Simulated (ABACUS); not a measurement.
**Band-structure run of CsAu**

The run: band-structure run of CsAu (Pm-3m, 2 atoms in the cell). Method and program: Kohn-Sham DFT of a periodic cell, LDA, GBRV ultrasoft 1.5 LDA, no spin polarisation (ABACUS 3.10.1).

The structure derives from an entry of the Crystallography Open Database. It belongs to a series of runs on one base structure; here: bands on the converged density.

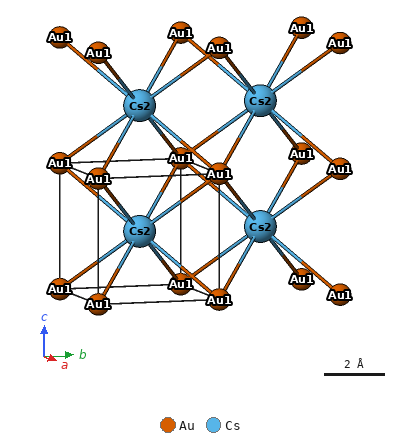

The structure as given in the input (ball-and-stick view of the cell of the calculation, repeated 1 × 2 × 2, seen slightly off an axis; atoms are numbered from 1 in the order of the input). An atom can appear more than once, as a periodic image.

The input
```
INPUT_PARAMETERS
suffix              CsAu
calculation         nscf
basis_type          pw
pseudo_dir          ./
symmetry            -1
dft_functional      pz
ecutwfc             40.0
pseudo_rcut         10
nspin               1
nbands              20
ks_solver           dav
smearing_method     fd
smearing_sigma      0.00367493
scf_thr             1e-08
scf_nmax            100
mixing_type         broyden
mixing_beta         0.7
ecutrho             320.0
init_chg            file
pw_diag_thr         1e-07
out_band            1
kpar                4
```

File STRU
```
ATOMIC_SPECIES
Au 196.9666 au_lda_v1.uspp.F.UPF
Cs 132.9055 cs_lda_v1.uspp.F.UPF

LATTICE_CONSTANT
1.8897261246

LATTICE_VECTORS
4.2580000000 0.0000000000 0.0000000000
0.0000000000 4.2580000000 0.0000000000
0.0000000000 0.0000000000 4.2580000000

ATOMIC_POSITIONS
Direct

Au
0.0
1
0.0000000000 0.0000000000 0.0000000000 1 1 1

Cs
0.0
1
0.5000000000 0.5000000000 0.5000000000 1 1 1
```

File KPT
```
K_POINTS
8
Line
0.00000000 0.00000000 0.00000000 10 // G
0.00000000 0.50000000 0.00000000 10 // X
0.50000000 0.50000000 0.00000000 10 // M
0.00000000 0.00000000 0.00000000 10 // G
0.50000000 0.50000000 0.50000000 10 // R
0.00000000 0.50000000 0.00000000 1 // X
0.50000000 0.50000000 0.00000000 10 // M
0.50000000 0.50000000 0.50000000 1 // R
```

Hardware: 4 threads of Intel Xeon (Granite Rapids), 32 GiB of memory available, shared host.

Launch command:
```bash
OMP_NUM_THREADS=1 mpirun -np 4 abacus > log
```

Log
```
ABACUS v3.10.1

               Atomic-orbital Based Ab-initio Computation at UStc

 ------------------------------------------------------------------------------------

 READING GENERAL INFORMATION
                           global_out_dir = OUT.CsAu/
                           global_in_card = INPUT
                               pseudo_dir = ./
                              orbital_dir =
                                    DSIZE = 4
                                    GSIZE = 1

 READING UNITCELL INFORMATION
                                    ntype = 2
                  lattice constant (Bohr) = 1.88973
              lattice constant (Angstrom) = 1

 READING ATOM TYPE 1
                               atom label = Au
                      L=0, number of zeta = 1
                      L=1, number of zeta = 1
                      L=2, number of zeta = 1
             number of atom for this type = 1

 READING ATOM TYPE 2
                               atom label = Cs
                      L=0, number of zeta = 1
                      L=1, number of zeta = 1
                      L=2, number of zeta = 1
             number of atom for this type = 1

                        TOTAL ATOM NUMBER = 2
DIRECT COORDINATES
    atom                   x                   y                   z     mag                  vx                  vy                  vz
taud_Au1            0.0000000000        0.0000000000        0.0000000000  0.0000        0.0000000000        0.0000000000        0.0000000000
taud_Cs1            0.5000000000        0.5000000000        0.5000000000  0.0000        0.0000000000        0.0000000000        0.0000000000

                          Volume (Bohr^3) = 520.971
                             Volume (A^3) = 77.1998

 Lattice vectors: (Cartesian coordinate: in unit of a_0)
               +4.258                  +0                  +0
                   +0              +4.258                  +0
                   +0                  +0              +4.258
 Reciprocal vectors: (Cartesian coordinate: in unit of 2 pi/a_0)
            +0.234852                  -0                  +0
                   -0           +0.234852                  -0
                   +0                  -0           +0.234852
 The esolver type has been set to : ksdft_pw

                PAO radial cut off (Bohr) = 10

 Read in pseudopotential file is au_lda_v1.uspp.F.UPF
                     pseudopotential type = US
          exchange-correlation functional = PZ
                 nonlocal core correction = 1
                        valence electrons = 11
                                     lmax = 3
                           number of zeta = 3
                     number of projectors = 7
                           L of projector = 0
                           L of projector = 0
                           L of projector = 1
                           L of projector = 1
                           L of projector = 2
                           L of projector = 2
                           L of projector = 3
                PAO radial cut off (Bohr) = 10

 Read in pseudopotential file is cs_lda_v1.uspp.F.UPF
                     pseudopotential type = US
          exchange-correlation functional = PZ
                 nonlocal core correction = 1
                        valence electrons = 9
                                     lmax = 2
                           number of zeta = 5
                     number of projectors = 6
                           L of projector = 0
                           L of projector = 0
                           L of projector = 1
                           L of projector = 1
                           L of projector = 2
                           L of projector = 2
     initial pseudo atomic orbital number = 22

 SETUP THE ELECTRONS NUMBER
            electron number of element Au = 11
      total electron number of element Au = 11
            electron number of element Cs = 9
      total electron number of element Cs = 9
            AUTOSET number of electrons:  = 20
                           occupied bands = 10
                                   NBANDS = 20
                                   NLOCAL = 18

%%%%%%%%%%%%%%%%%%%%%%%%%%%%%%%%%%%%%%%%%%%%%%%%%%%%%%%%%%%%%%%%%%%%%%%%%%%%%%%%%%%%%%%%%%%%%%%%%%%%%%%%%%
 Warning: the number of valence electrons in pseudopotential > 1 for Cs: [Xe] 6s1
 Pseudopotentials with additional electrons can yield (more) accurate outcomes, but may be less efficient.
 If you're confident that your chosen pseudopotential is appropriate, you can safely ignore this warning.
%%%%%%%%%%%%%%%%%%%%%%%%%%%%%%%%%%%%%%%%%%%%%%%%%%%%%%%%%%%%%%%%%%%%%%%%%%%%%%%%%%%%%%%%%%%%%%%%%%%%%%%%%%

 SETUP THE PLANE WAVE BASIS
 energy cutoff for charge/potential (unit:Ry) = 160
            fft grid for charge/potential = [ 36, 36, 36 ]
                        fft grid division = [ 1, 1, 1 ]
        big fft grid for charge/potential = [ 45, 45, 45 ]
                                     nbxx = 91125
                                     nrxx = 46656

 SETUP PLANE WAVES FOR CHARGE/POTENTIAL
                    number of plane waves = 17845
                         number of sticks = 829

 PARALLEL PW FOR CHARGE/POTENTIAL
     PROC   COLUMNS(POT)             PW
        1            829          17845
 --------------- sum -------------------
        1            829          17845
                            number of |g| = 221
                                  max |g| = 14.4507
                                  min |g| = 0

 energy cutoff for dense charge/potential (unit:Ry) = 320
      fft grid for dense charge/potential = [ 45, 45, 45 ]
                                     nrxx = 91125

 SETUP PLANE WAVES FOR dense CHARGE/POTENTIAL
                    number of plane waves = 50301
                         number of sticks = 1649

 PARALLEL PW FOR dense CHARGE/POTENTIAL
     PROC   COLUMNS(POT)             PW
        1           1649          50301
 --------------- sum -------------------
        1           1649          50301
                            number of |g| = 439
                                  max |g| = 28.9015
                                  min |g| = 0

----------- Double Check Mixing Parameters Begin ------------
mixing_type: broyden
mixing_beta: 0.7
mixing_gg0: 1
mixing_gg0_min: 0.1
mixing_ndim: 8
----------- Double Check Mixing Parameters End ------------

 SETUP K-POINTS
                                    nspin = 1
                                   nkstot = 62
K-POINTS DIRECT COORDINATES
 KPOINTS    DIRECT_X    DIRECT_Y    DIRECT_Z  WEIGHT
       1  0.00000000  0.00000000  0.00000000  1.0000
       2  0.00000000  0.05000000  0.00000000  1.0000
       3  0.00000000  0.10000000  0.00000000  1.0000
       4  0.00000000  0.15000000  0.00000000  1.0000
       5  0.00000000  0.20000000  0.00000000  1.0000
       6  0.00000000  0.25000000  0.00000000  1.0000
       7  0.00000000  0.30000000  0.00000000  1.0000
       8  0.00000000  0.35000000  0.00000000  1.0000
       9  0.00000000  0.40000000  0.00000000  1.0000
      10  0.00000000  0.45000000  0.00000000  1.0000
      11  0.00000000  0.50000000  0.00000000  1.0000
      12  0.05000000  0.50000000  0.00000000  1.0000
      13  0.10000000  0.50000000  0.00000000  1.0000
      14  0.15000000  0.50000000  0.00000000  1.0000
      15  0.20000000  0.50000000  0.00000000  1.0000
      16  0.25000000  0.50000000  0.00000000  1.0000
      17  0.30000000  0.50000000  0.00000000  1.0000
      18  0.35000000  0.50000000  0.00000000  1.0000
      19  0.40000000  0.50000000  0.00000000  1.0000
      20  0.45000000  0.50000000  0.00000000  1.0000
      21  0.50000000  0.50000000  0.00000000  1.0000
      22  0.45000000  0.45000000  0.00000000  1.0000
      23  0.40000000  0.40000000  0.00000000  1.0000
      24  0.35000000  0.35000000  0.00000000  1.0000
      25  0.30000000  0.30000000  0.00000000  1.0000
      26  0.25000000  0.25000000  0.00000000  1.0000
      27  0.20000000  0.20000000  0.00000000  1.0000
      28  0.15000000  0.15000000  0.00000000  1.0000
      29  0.10000000  0.10000000  0.00000000  1.0000
      30  0.05000000  0.05000000  0.00000000  1.0000
[... 32 further k points ...]

           k-point number in this process = 16
       minimum distributed K point number = 15

[... K-POINTS CARTESIAN COORDINATES: 16 rows ...]

[... K-POINTS DIRECT COORDINATES: 16 rows ...]

 SETUP PLANE WAVES FOR WAVE FUNCTIONS
     energy cutoff for wavefunc (unit:Ry) = 40
              fft grid for wave functions = [ 36, 36, 36 ]
                    number of plane waves = 2721
                         number of sticks = 241

 PARALLEL PW FOR WAVE FUNCTIONS
     PROC   COLUMNS(POT)             PW
        1            241           2721
 --------------- sum -------------------
        1            241           2721

 SETUP NONLOCAL PSEUDOPOTENTIALS IN PLANE WAVE BASIS
 Au non-local projectors:
 projector 1 L=0
 projector 2 L=0
 projector 3 L=1
 projector 4 L=1
 projector 5 L=2
 projector 6 L=2
 projector 7 L=3
 Cs non-local projectors:
 projector 1 L=0
 projector 2 L=0
 projector 3 L=1
 projector 4 L=1
 projector 5 L=2
 projector 6 L=2
      TOTAL NUMBER OF NONLOCAL PROJECTORS = 43

 Init Non-Local PseudoPotential table :
 Init Non-Local-Pseudopotential done.

                                     npwx = 2252

 Make real space PAO into reciprocal space.
       max mesh points in Pseudopotential = 821
     dq(describe PAO in reciprocal space) = 0.01
                                    max q = 763

 number of pseudo atomic orbitals for Au is 3
WARNING: norm of atomic wavefunction # 2 of atomic type Au is 0.999963, renormalized
WARNING: norm of atomic wavefunction # 3 of atomic type Au is 0.985437, renormalized

 number of pseudo atomic orbitals for Cs is 5
WARNING: norm of atomic wavefunction # 3 of atomic type Cs is 0.950084, renormalized
WARNING: norm of atomic wavefunction # 4 of atomic type Cs is 0.983953, renormalized
WARNING: norm of atomic wavefunction # 5 of atomic type Cs is 0.89091, renormalized

 -------------------------------------------
 NONSELF-CONSISTENT
 -------------------------------------------
                                 init_chg = file
 try to read charge from file
 Read in the charge density: OUT.CsAu//CsAu-CHARGE-DENSITY.restart

 PW ALGORITHM --------------- ION=   1  ELEC=   1--------------------------------
 k(1/62) Iter steps (avg)=17 threshold=1e-07
 k(2/62) Iter steps (avg)=20 threshold=1e-07
 k(3/62) Iter steps (avg)=16 threshold=1e-07
 k(4/62) Iter steps (avg)=15 threshold=1e-07
 k(5/62) Iter steps (avg)=15 threshold=1e-07
 k(6/62) Iter steps (avg)=16 threshold=1e-07
 k(7/62) Iter steps (avg)=17 threshold=1e-07
 k(8/62) Iter steps (avg)=17 threshold=1e-07
 k(9/62) Iter steps (avg)=16 threshold=1e-07
 k(10/62) Iter steps (avg)=16 threshold=1e-07
 k(11/62) Iter steps (avg)=16 threshold=1e-07
 k(12/62) Iter steps (avg)=18 threshold=1e-07
 k(13/62) Iter steps (avg)=16 threshold=1e-07
 k(14/62) Iter steps (avg)=15 threshold=1e-07
 k(15/62) Iter steps (avg)=15 threshold=1e-07
 k(16/62) Iter steps (avg)=15 threshold=1e-07
[... levels at 16 k points of this process ...]

 Density error is 0.00000000000
                          Error Threshold = 1.00000000000e-07
----------------------------------------------------------
     Energy           Rydberg                 eV
----------------------------------------------------------
 E_KohnSham     -177.9574368325      -2421.2351423974
 E_KS(sigma->0) -177.9574364364      -2421.2351370073
 E_Harris       -177.9574368325      -2421.2351423974
 E_band         -0.2612742452        -3.5548184748
 E_one_elec     -17.4043098984       -236.7977843764
 E_Hartree      22.5580499709        306.9180153730
 E_xc           -92.1496882813       -1253.7608295492
 E_Ewald        -90.9614878314       -1237.5945330646
 E_entropy(-TS) -0.0000007923        -0.0000107801
 E_descf        0.0000000000         0.0000000000
 E_exx          0.0000000000         0.0000000000
 E_Fermi        0.4434264635         6.0331265478
----------------------------------------------------------

 charge density convergence is achieved
 final etot is -2421.2351424 eV
 EFERMI = 6.0331265478 eV

 STATE ENERGY(eV) AND OCCUPATIONS    NSPIN == 1
 1/16 kpoint (Cartesian) = 0.0000 0.0000 0.0000 (2205 pws)
       1       -15.7665      0.0322581
       2       -2.25565      0.0322581
       3       -2.25565      0.0322581
       4       -2.25565      0.0322581
       5        2.52846      0.0322581
       6        3.13349      0.0322581
       7        3.13349      0.0322581
       8        3.54929      0.0322581
       9        3.54929      0.0322581
      10        3.54929      0.0322581
      11        9.61178    2.65957e-33
      12        9.61178    2.65957e-33
      13        12.0581    1.50049e-54
      14        12.0581    1.50047e-54
      15        12.0581    1.50046e-54
      16        13.9439    6.25939e-71
      17        13.9439    6.25939e-71
      18        13.9439    6.25939e-71
      19        14.4803    1.37103e-75
      20        17.9822        0.00000

 2/16 kpoint (Cartesian) = 0.0000 0.011743 0.0000 (2209 pws)
       1       -15.7652      0.0322581
       2       -2.28148      0.0322581
       3       -2.25443      0.0322581
       4       -2.25443      0.0322581
       5        2.56646      0.0322581
       6        3.13586      0.0322581
       7        3.14447      0.0322581
       8        3.54963      0.0322581
       9        3.54963      0.0322581
      10        3.55002      0.0322581
      11        9.60900    2.81189e-33
      12        9.61122    2.68976e-33
      13        11.9133    2.71543e-53
      14        11.9638    9.89518e-54
      15        11.9638    9.89515e-54
      16        13.9399    6.78692e-71
      17        14.0315    1.08622e-71
      18        14.0315    1.08622e-71
      19        14.6680    3.21427e-77
      20        16.7188        0.00000

 3/16 kpoint (Cartesian) = 0.0000 0.023485 0.0000 (2208 pws)
       1       -15.7613      0.0322581
       2       -2.35464      0.0322581
       3       -2.25090      0.0322581
       4       -2.25090      0.0322581
       5        2.67694      0.0322581
       6        3.14276      0.0322581
       7        3.17628      0.0322581
       8        3.55068      0.0322581
       9        3.55068      0.0322581
      10        3.55217      0.0322581
      11        9.56735    6.46728e-33
      12        9.60956    2.78054e-33
      13        11.6317    7.58315e-51
      14        11.7284    1.09756e-51
      15        11.7284    1.09756e-51
      16        13.9281    8.58324e-71
      17        14.2510    1.34581e-73
      18        14.2510    1.34580e-73
      19        15.1041    5.23417e-81
      20        16.3946        0.00000

 4/16 kpoint (Cartesian) = 0.0000 0.035228 0.0000 (2204 pws)
       1       -15.7553      0.0322581
       2       -2.46377      0.0322581
       3       -2.24539      0.0322581
       4       -2.24539      0.0322581
       5        2.85056      0.0322581
       6        3.15356      0.0322581
       7        3.22607      0.0322581
       8        3.55248      0.0322581
       9        3.55248      0.0322581
      10        3.55552      0.0322581
      11        9.39615    1.98510e-31
      12        9.60691    2.93199e-33
      13        11.4299    4.29367e-49
      14        11.4299    4.29367e-49
      15        11.4636    2.18741e-49
      16        13.9098    1.23732e-70
      17        14.5372    4.39477e-76
      18        14.5372    4.39477e-76
      19        15.6081    2.19430e-85
      20        16.0189    5.93553e-89

 5/16 kpoint (Cartesian) = 0.0000 0.046970 0.0000 (2208 pws)
       1       -15.7476      0.0322581
       2       -2.59398      0.0322581
       3       -2.23843      0.0322581
       4       -2.23843      0.0322581
       5        3.07247      0.0322581
       6        3.16727      0.0322581
       7        3.29254      0.0322581
       8        3.55504      0.0322581
       9        3.55504      0.0322581
      10        3.55974      0.0322581
      11        9.03872    2.52557e-28
      12        9.60345    3.14212e-33
      13        11.1204    2.09430e-46
      14        11.1204    2.09430e-46
      15        11.5452    4.28169e-50
      16        13.8868    1.96159e-70
      17        14.8571    7.31541e-79
      18        14.8571    7.31539e-79
      19        15.6536    8.83595e-86
      20        16.0721        0.00000

 6/16 kpoint (Cartesian) = 0.0000 0.058713 0.0000 (2252 pws)
       1       -15.7391      0.0322581
       2       -2.73021      0.0322581
       3       -2.23071      0.0322581
       4       -2.23071      0.0322581
       5        3.18259      0.0322581
       6        3.28756      0.0322581
       7        3.41401      0.0322581
       8        3.55825      0.0322581
       9        3.55825      0.0322581
      10        3.56443      0.0322581
      11        8.55209    4.25817e-24
      12        9.59945    3.40384e-33
      13        10.8291    7.09662e-44
      14        10.8291    7.09662e-44
      15        11.8537    8.94297e-53
      16        13.8612    3.26915e-70
      17        15.2019    7.40135e-82
      18        15.2019    7.40135e-82
      19        15.3250    6.31751e-83
      20        16.4386        0.00000

[... levels at 10 further k points ...]

 --------------------------------------------
 !FINAL_ETOT_IS -2421.235142397399 eV
 --------------------------------------------

 Output bands in file: OUT.CsAu/BANDS_1.dat
```

Standard output
```
ABACUS v3.10.1

               Atomic-orbital Based Ab-initio Computation at UStc

%%%%%%%%%%%%%%%%%%%%%%%%%%%%%%%%%%%%%%%%%%%%%%%%%%%%%%%%%%%%%%%%%%%%%%%%%%%%%%%%%%%%%%%%%%%%%%%%%%%%%%%%%
 Warning: the number of valence electrons in pseudopotential > 1 for Cs: [Xe] 6s1
 Pseudopotentials with additional electrons can yield (more) accurate outcomes, but may be less efficient.
 If you're confident that your chosen pseudopotential is appropriate, you can safely ignore this warning.
%%%%%%%%%%%%%%%%%%%%%%%%%%%%%%%%%%%%%%%%%%%%%%%%%%%%%%%%%%%%%%%%%%%%%%%%%%%%%%%%%%%%%%%%%%%%%%%%%%%%%%%%%

 UNIFORM GRID DIM        : 36 * 36 * 36
 UNIFORM GRID DIM(BIG)   : 45 * 45 * 45
 UNIFORM GRID DIM(DENSE) : 45 * 45 * 45
 ---------------------------------------------------------
 ---------------------------------------------------------
 SPIN    KPOINTS         PROCESSORS  THREADS
 1       62              4           4
 ---------------------------------------------------------
 Use plane wave basis
 ---------------------------------------------------------
 ELEMENT NATOM       XC
 Au      1
 Cs      1
 ---------------------------------------------------------
 Initial plane wave basis and FFT box
 ---------------------------------------------------------
 -------------------------------------------
 NONSELF-CONSISTENT :
 -------------------------------------------
 START CHARGE      : file
 ITER       ETOT/eV          EDIFF/eV         DRHO     TIME/s
 DA1     -2.42123514e+03   0.00000000e+00   0.0000e+00   3.03
```

Results in brief

```csv
quantity,value
outcome,converged
space group (tolerance 0.01 Å),Pm-3m (221)
electrons treated,20
gap on the band path,0.89 eV
wall time,7.9 s (CPU time 31 s)
peak memory,1.5 GiB
```

Remarks

Spin–orbit coupling is left out, which matters for Au.
